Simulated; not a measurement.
**Cs2CdCl4 (I4/mmm): refractive index against wavelength**

The refractive index of Cs2CdCl4 (I4/mmm) along x below the direct gap (3.85 eV on the mesh) is read from one computed spectrum, n = √(Re ε). x, y and z are the Cartesian axes of the input cell.

Symmetry: I4/mmm, No. 139, tetragonal system. The conventional cell has a = 5.260 Å, b = 5.260 Å, c = 16.880 Å, α = 90.00°, β = 90.00°, γ = 90.00°. Cs on site e has 9 Cl at 3.51 to 3.72 Å as nearest neighbours. Around Cd on site a lie 6 Cl at 2.52 to 2.63 Å. Around Cl on site c lie 2 Cd at 2.63 Å. Cl on site e has 1 Cd at 2.52 Å as nearest neighbours.

Method: PBEsol, independent particles, k-mesh 6×6×6 with interpolation inside its cells, Gaussian parameter 0.1 eV.

Launch of the response step: `dft run input.yaml --threads 4 --pin off --max-ram 8192MiB --backend cpu --events-out ev --progress --plain --runs-dir out`. The run took 2.7 min, on 4 threads of Intel(R) Xeon(R) Processor @ 2.50GHz (Skylake/Cascade Lake) (shared host).

```tsv
wavelength (nm)	photon energy E (eV)	n
1310	0.946	1.8167
1064	1.165	1.8215
850	1.459	1.8298
700	1.771	1.8412
633	1.959	1.8495
532	2.331	?
450	2.755	1.9018
```

In the single-oscillator model n² − 1 = E₀E_d/(E₀² − E²), so 1/(n² − 1) = E₀/E_d − E²/(E₀E_d) is linear in E².

Working, on the rows shown:

| x = E² (eV²) | y = 1/(n² − 1) |
| --- | --- |
| 0.895757 | 0.434707 |
| 1.35784 | 0.431432 |
| 2.12762 | 0.425864 |
| 3.13716 | 0.418407 |
| 3.83641 | 0.413112 |
| 7.59115 | 0.38214 |

Means: x̄ = 3.1577, ȳ = 0.41761. Σ(x − x̄)(y − ȳ) = -0.2324, Σ(x − x̄)² = 29.53. Slope = -0.2324 / 29.53 = -0.007868; intercept = ȳ − slope · x̄ = 0.44246. Turned back into n, the line misses the rows shown by at most 0.0013.

Question: Fill in the last column of the withheld row.

Answer: At x = 5.4314 the line gives y = 0.39972, that is 1.8713. The run gave 1.8700, so the interpolation is off by 0.0013, 1.5 % of the range in the table.

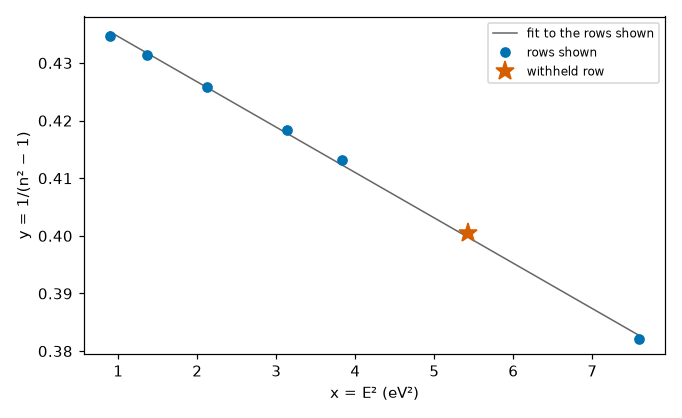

Refitted with all rows, the slope is -0.007824 and the intercept 0.44241. These give E₀ = √(intercept/−slope) = 7.52 eV and E_d = E₀/intercept = 17.0 eV; E₀ is 2.0 times the direct gap. The electronic limit at long wavelengths, without lattice vibrations, is n = √(1 + 1/intercept) = 1.806. Excitons are left out and so are local fields; PBEsol gaps are as a rule too small. Spin-orbit coupling is left out.

[Logs are printed without paths, hosts, clocks, repeated set-up lines and the standing remarks that a program may print on its own settings, such as how far it seeks lower states.]
